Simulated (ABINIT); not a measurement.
# Quasiparticle gap of AgBr (F-43m) in ABINIT

How does a plane-wave GW calculation on AgBr (F-43m) run from the first input to the gap?

Calculated with ABINIT 10.8.3; LDA and many-body steps on it, plane waves.

### 1. The starting structure

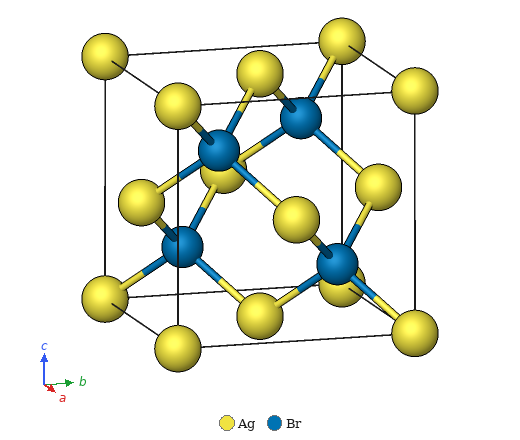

The starting structure, seen slightly off an axis (silver yellow, bromine blue). This picture shows the conventional cell, with its axes. Bonds to atoms that aren't drawn are left out. Some periodic images of atoms are drawn too.

Coordinates:

```cif
data_structure
_symmetry_space_group_name_H-M 'F-43m'
_symmetry_Int_Tables_number 216
_cell_length_a 6.2398
_cell_length_b 6.2398
_cell_length_c 6.2398
_cell_angle_alpha 90.000
_cell_angle_beta 90.000
_cell_angle_gamma 90.000
_cell_volume 242.95
loop_
_atom_site_label
_atom_site_type_symbol
_atom_site_symmetry_multiplicity
_atom_site_Wyckoff_symbol
_atom_site_fract_x
_atom_site_fract_y
_atom_site_fract_z
_atom_site_occupancy
Ag1 Ag 4 a 0.00000 0.00000 0.00000 1
Br1 Br 4 c 0.25000 0.25000 0.25000 1
```

The cell and positions are those that the Materials Project relaxed with its own functionals (PBE, PBE+U or r2SCAN), kept fixed. This is not the form that AgBr usually takes at ambient conditions.

### 2. Ground state

This step: ABINIT 10.8.3; DFT, LDA, plane waves, norm-conserving pseudopotentials.

The ground-state density comes first.

run.abi reads:

```
acell 3*1.0 Angstrom
rprim 
  -0.000000000000 3.119896340000 3.119896340000
  3.119896340000 -0.000000000000 3.119896340000
  3.119896340000 3.119896340000 -0.000000000000
ntypat 2
znucl 47 35
natom 2
typat 1 2
xred 
  0.000000000000 0.000000000000 0.000000000000
  0.750000000000 0.750000000000 0.750000000000
pp_dirpath "pseudos"
pseudos "Ag.upf, Br.upf"
ecut 39
ngkpt 6 6 6
nshiftk 1
shiftk 0 0 0
kptopt 1
chksymbreak 0
nband 18
occopt 1
tolvrs 1e-10
nstep 60
prtwf 0
optforces 0
optstress 0
indata_prefix "in"
outdata_prefix "out"
tmpdata_prefix "tmp"
```

Command:

```console
$ OMP_NUM_THREADS=1 mpirun -n 8 abinit run.abi > log
```

Numbers of over 12 decimals in the logs are rounded to 6 here.

The program printed:

```text
.Version 10.8.3 of ABINIT. v10.8.2 released Aug 2026.

 Symmetries : space group F-4 3 m (#216); Bravais cF (face-center cubic)
================================================================================
 Values of the parameters that define the memory need of the present run
     intxc =       0    ionmov =       0      iscf =       7    lmnmax =       6
     lnmax =       6     mgfft =      48  mpssoang =       3    mqgrid =    3001
     natom =       2  nloc_mem =       1    nspden =       1   nspinor =       1
    nsppol =       1      nsym =      24    n1xccc =    2501    ntypat =       2
    occopt =       1   xclevel =       1
-    mband =          18        mffmem =           1         mkmem =           2
       mpw =        4785          nfft =      110592          nkpt =          16
================================================================================
  Rough estimation (10% accuracy) of disk space for files :
================================================================================

--------------------------------------------------------------------------------
------------- Echo of variables that govern the present computation ------------
--------------------------------------------------------------------------------
 -outvars: echo values of preprocessed input variables --------
            acell      1.8897261259E+00  1.8897261259E+00  1.8897261259E+00 Bohr

      chksymbreak           0
             ecut      3.90000000E+01 Hartree
-          fftalg         312

              ixc       -1012
              kpt      0.00000000E+00  0.00000000E+00  0.00000000E+00
                       1.66666667E-01  0.00000000E+00  0.00000000E+00
                       3.33333333E-01  0.00000000E+00  0.00000000E+00
                       5.00000000E-01  0.00000000E+00  0.00000000E+00
                       1.66666667E-01  1.66666667E-01  0.00000000E+00
                       3.33333333E-01  1.66666667E-01  0.00000000E+00
                       5.00000000E-01  1.66666667E-01  0.00000000E+00
                      -3.33333333E-01  1.66666667E-01  0.00000000E+00
                      -1.66666667E-01  1.66666667E-01  0.00000000E+00
   [... 5 further rows ...]
                      -3.33333333E-01  3.33333333E-01  1.66666667E-01
                      -3.33333333E-01  5.00000000E-01  1.66666667E-01
         kptrlatt        6    0    0      0    6    0      0    0    6
          kptrlen      5.00270945E+01
P           mkmem           2
            natom           2
            nband          18
            ngfft          48      48      48
             nkpt          16
            nstep          60
             nsym          24
           ntypat           2
              occ      2.000000  2.000000  2.000000  2.000000  2.000000  2.000000
                       2.000000  2.000000  2.000000  2.000000  2.000000  2.000000
                       2.000000  0.000000  0.000000  0.000000  0.000000  0.000000
        optforces           0
        optstress           0
            prtwf           0
            rprim     -0.0000000000E+00  3.1198963400E+00  3.1198963400E+00
[...]
spgroup         216

           tolvrs      1.00000000E-10

             xred      0.0000000000E+00  0.0000000000E+00  0.0000000000E+00
[...]
znucl       47.00000   35.00000

================================================================================

 chkinp: Checking input parameters for consistency.

================================================================================
== DATASET  1 ==================================================================
-   mpi_nproc: 8, omp_nthreads: 1 (-1 if OMP is not activated)

--- !DatasetInfo
iteration_state: {dtset: 1, }
dimensions: {natom: 2, nkpt: 16, mband: 18, nsppol: 1, nspinor: 1, nspden: 1, mpw: 4785, }
cutoff_energies: {ecut:  39.0, pawecutdg:  -1.0, }
electrons: {nelect:   2.60000000E+01, charge:   0.00000000E+00, occopt:   1.00000000E+00, tsmear:   1.00000000E-02, }

 Real(R)+Recip(G) space primitive vectors, cartesian coordinates (Bohr,Bohr^-1):
 R(1)=  0.0000000  5.8957496  5.8957496  G(1)= -0.0848069  0.0848069  0.0848069
 R(2)=  5.8957496  0.0000000  5.8957496  G(2)=  0.0848069 -0.0848069  0.0848069
 R(3)=  5.8957496  5.8957496  0.0000000  G(3)=  0.0848069  0.0848069 -0.0848069
 Unit cell volume ucvol=  4.0987091E+02 bohr^3
 Angles (23,13,12)=  6.00000000E+01  6.00000000E+01  6.00000000E+01 degrees

 getcut: wavevector=  0.0000  0.0000  0.0000  ngfft=  48  48  48
         ecut(hartree)=     39.000   => boxcut(ratio)=   2.04781

--- Pseudopotential description ------------------------------------------------
- Ag Generated using ONCVPSP code by D. R. Hamann
- 47.00000  19.00000  180309                  znucl, zion, pspdat
12 -1012 2 -1 1484                            pspcod,pspxc,lmax,lloc,mmax
     nproj     2     2     2
  pspatm : epsatm=   27.75151743
         --- l  ekb(1:nproj) -->
[...]
pspatm: atomic psp has been read  and splines computed

- Br Generated using ONCVPSP code by D. R. Hamann
- 35.00000   7.00000  180309                  znucl, zion, pspdat
12 -1012 2 -1 1084                            pspcod,pspxc,lmax,lloc,mmax
     nproj     2     2     2
  pspatm : epsatm=   10.24179696
         --- l  ekb(1:nproj) -->
[...]
2    2.423121    0.400160
 pspatm: atomic psp has been read  and splines computed

   9.87826174E+02                                ecore*ucvol(ha*bohr**3)
--------------------------------------------------------------------------------

_setup2: Arith. and geom. avg. npw (full set) are    4766.199    4766.187

================================================================================

--- !BeginCycle
iteration_state: {dtset: 1, }
solver: {iscf: 7, nstep: 60, nline: 4, wfoptalg: 0, }
tolerances: {tolvrs: 1.00E-10, }

     iter   Etot(hartree)      deltaE(h)  residm     vres2
 ETOT  1  -170.42518666314    -1.704E+02 2.047E-01 1.844E+02
 ETOT  2  -170.75361170703    -3.284E-01 6.020E-02 1.935E+02
 ETOT  3  -170.78140024139    -2.779E-02 2.019E-03 4.472E+00
 ETOT  4  -170.78157657941    -1.763E-04 2.707E-04 2.053E+00
 ETOT  5  -170.78180286942    -2.263E-04 3.300E-04 2.638E-03
 ETOT  6  -170.78180338570    -5.163E-07 6.496E-05 1.886E-04
 ETOT  7  -170.78180339602    -1.032E-08 6.243E-05 2.954E-05
 ETOT  8  -170.78180339788    -1.867E-09 1.167E-05 5.127E-06
 ETOT  9  -170.78180339842    -5.360E-10 1.143E-05 3.099E-09
 ETOT 10  -170.78180339842     2.302E-12 2.122E-06 1.045E-10
 ETOT 11  -170.78180339842    -1.762E-12 2.175E-06 1.472E-11

 At SCF step   11       vres2   =  1.47E-11 < tolvrs=  1.00E-10 =>converged.

--- !ResultsGS
iteration_state: {dtset: 1, }
comment   : Summary of ground state results
lattice_vectors:
- [ -0.0000000,   5.8957496,   5.8957496, ]
- [  5.8957496,  -0.0000000,   5.8957496, ]
- [  5.8957496,   5.8957496,  -0.0000000, ]
lattice_lengths: [   8.33785,    8.33785,    8.33785, ]
lattice_angles: [ 60.000,  60.000,  60.000, ] # degrees, (23, 13, 12)
lattice_volume:   4.0987091E+02
convergence: {deltae: -1.762E-12, res2:  1.472E-11, residm:  2.175E-06, diffor:  0.000E+00, }
etotal    :  -1.70781803E+02
entropy   :   0.00000000E+00
fermie    :   7.87790950E-02
cartesian_stress_tensor: null
pressure_GPa: null
xred      :
- [  0.0000E+00,   0.0000E+00,   0.0000E+00, Ag]
- [  7.5000E-01,   7.5000E-01,   7.5000E-01, Br]
cartesian_forces: null
force_length_stats: {min: null, max: null, mean: null, }

 Integrated electronic density in atomic spheres:
 ------------------------------------------------
 Atom  Sphere_radius  Integrated_density
    1        2.00000         16.34426474
    2        2.00000          4.15785361
================================================================================

 ----iterations are completed or convergence reached----

 Mean square residual over all n,k,spin=   77.446E-10; max=  21.749E-07
 reduced coordinates (array xred) for    2 atoms
       0.000000000000      0.000000000000      0.000000000000
       0.750000000000      0.750000000000      0.750000000000
 rms dE/dt=  0.0000E+00; max dE/dt=  0.0000E+00; dE/dt below (all hartree)
    1       0.000000000000      0.000000000000      0.000000000000
    2       0.000000000000      0.000000000000      0.000000000000

 cartesian coordinates (angstrom) at end:
    1      0.000000     0.000000     0.000000
    2      4.679845     4.679845     4.679845
 length scales=  1.889726125908  1.889726125908  1.889726125908 bohr
              =  1.000000000000  1.000000000000  1.000000000000 angstroms
 prteigrs : about to open file out_EIG
 Fermi (or HOMO) energy (hartree) =   0.07878   Average Vxc (hartree)=  -0.33475
 Eigenvalues (hartree) for nkpt=  16  k points:
 kpt#   1, nband= 18, wtk=  0.00463, kpt=  0.0000  0.0000  0.0000 (reduced coord)
  -3.22026   -1.88226   -1.88226   -1.88226   -0.46262   -0.06772   -0.06772   -0.06772
  -0.01130   -0.01130    0.07878    0.07878    0.07878    0.10765    0.33852    0.33852
   0.33852    0.47651
 prteigrs : prtvol=0 or 1, do not print more k-points.

--- !EnergyTerms
iteration_state     : {dtset: 1, }
comment             : Components of total free energy in Hartree
kinetic             :  5.74931247460638E+01
hartree             :  6.03920773230450E+01
xc                  : -2.81744463024546E+01
Ewald energy        : -8.87549740052056E+01
psp_core            :  2.41009098255622E+00
local_psp           : -1.74039940642558E+02
non_local_psp       : -1.07735499866865E-01
total_energy        : -1.70781803398420E+02
total_energy_eV     : -4.64720961605958E+03
band_energy         : -1.88740926569775E+01

== END DATASET(S) ==============================================================
================================================================================

 -outvars: echo values of variables after computation  --------
           etotal     -1.7078180340E+02
            nband          18
             nkpt          16
          spgroup         216
 [... the other variables as echoed above ...]

 Calculation completed.
```

The job ended after 9 s (8 MPI ranks of Arm Neoverse V1, shared host; peak memory 0.64 GiB).

This step gave:

```
total energy               : -4647.2096 eV
gap                        : 0.7856 eV
k of the valence top       : 0, 0, 0
k of the conduction bottom : 0, 0, 0
least direct gap           : 0.7856 eV
```

The gap is direct, at Γ.

[end of part 1 of 3]

[Paths, hosts, dates, memory and timing lines, banners, echoed tables and standing remarks are left out of the program output.]

[Logs are printed without paths, hosts, clocks, repeated set-up lines and the standing remarks that a program may print on its own settings, such as how far it seeks lower states.]

[Runs of the session that timed out or met a known fault of the program may be left out.]

[Hosts, paths, dates, database ids (printed as entryN), source tags and the programs' standing remarks are cut or masked in the printed files.]

[G0W0 gaps are taken among the corrected bands and points alone; a level outside them can change the order at an edge.]

[Where the unnamed code stands beside ABINIT at settings called matched, ABINIT's density can come from a denser mesh and the files from another edition; pairs whose starting gaps differed by over 0.03 eV were left out, so agreement reads better than it is.]
